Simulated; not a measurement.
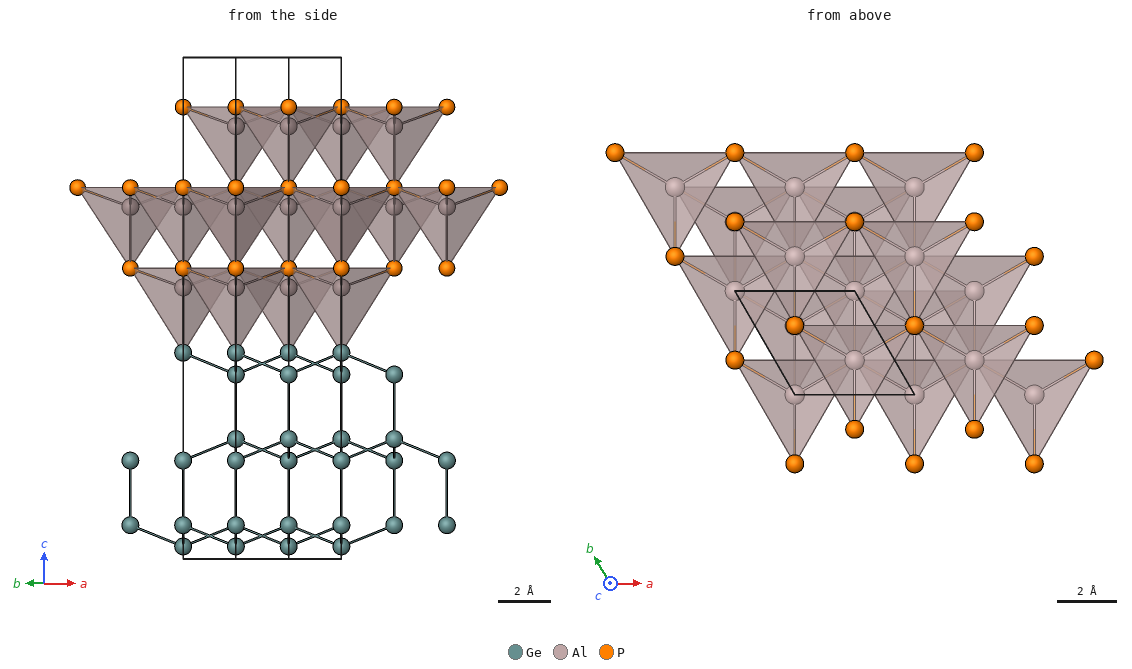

A polyhedral picture of a periodic stack of two materials, seen from the side and from above; the box is the simulation cell in a reduced setting, and 2×2 cells are drawn in the plane (a layer on the cell's face shows at both ends).

### State the materials and surface orientations.

Ge (1 1 1) (Fd-3m, 6 atoms) and AlP (1 1 1) (F-43m, 6 atoms).

### Give the in-plane cell and the period of the stack.

The in-plane vectors are 4.07 and 4.07 Å long, those of Ge, to which AlP is strained; the stack repeats after 19.4 Å.

The atoms and the stacking vector were relaxed with the program, DFT PBE, scalar-relativistic, plane waves, PAW, the in-plane cell held. The two parents, named as they started, are listed structures, not always the stable forms, and thin layers can change their stacking on relaxation.

Cost: the PBE cell relaxation behind this (12 atoms in its input) took 2.7 min of wall time on one thread of AMD EPYC 9R45 (Zen 5), with a peak memory of 1 GiB. The host was shared, and the program was a development build.
